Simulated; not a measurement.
# Monte Carlo for the magnet NiCl₂

NiCl₂ in the trigonal space group R3̄m, with a = 3.543 Å and c = 17.335 Å. Exchange couplings were calculated with the PBEsol+U functional (a plane-wave cutoff of 420 eV and 5 × 10 × 10 k-points for the magnetic cell of 6 atoms), with U = 6 eV on Ni d, in the antiferromagnetic state. A classical Heisenberg model with these couplings (pairs out to 7.9 Å, 432 spins in a periodic cell) was then sampled by Monte Carlo. The order parameter is 1 when all spins follow the pattern of the state that the couplings come from.

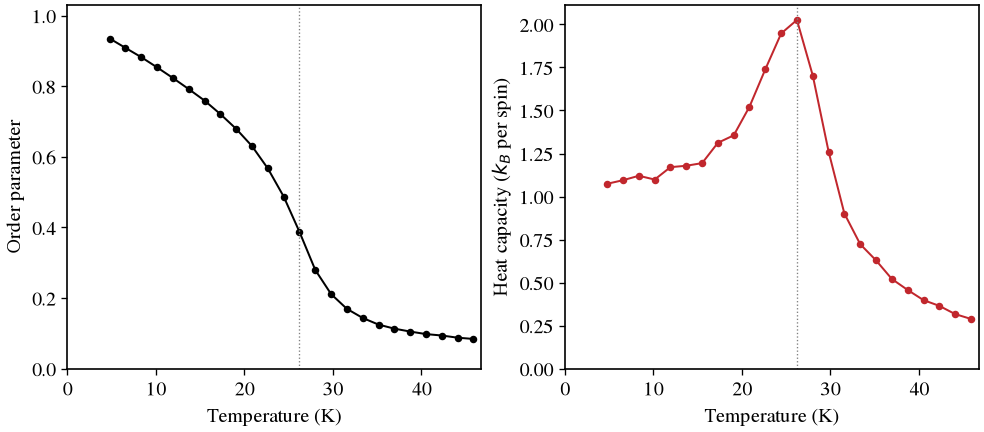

**At what temperature does the order melt in this model?** The heat capacity is highest at 26 K, and the order parameter falls through one half at 24 K.

**Mean-field theory with the same couplings gives 40 K. How far is that from the simulation, and why?** It lies 52 % above the peak. Mean-field theory leaves out fluctuations; the small cell also moves the peak down by a few per cent.

The heat capacity tends to about 1 k_B per spin at low temperature, as it must for classical spins; real, quantum spins freeze out and it goes to zero. Whether the real crystal orders in this way isn't compared here.

Measured cost: 26 min on 4 threads of Arm Neoverse V1, shared host (SCF, exchange couplings and bands, from a saved state, PBEsol+U, spin-polarised, NiCl2, 6 atoms, k-mesh 5×10×10, cutoff 420 eV). The earlier runs whose files it reads are not counted.
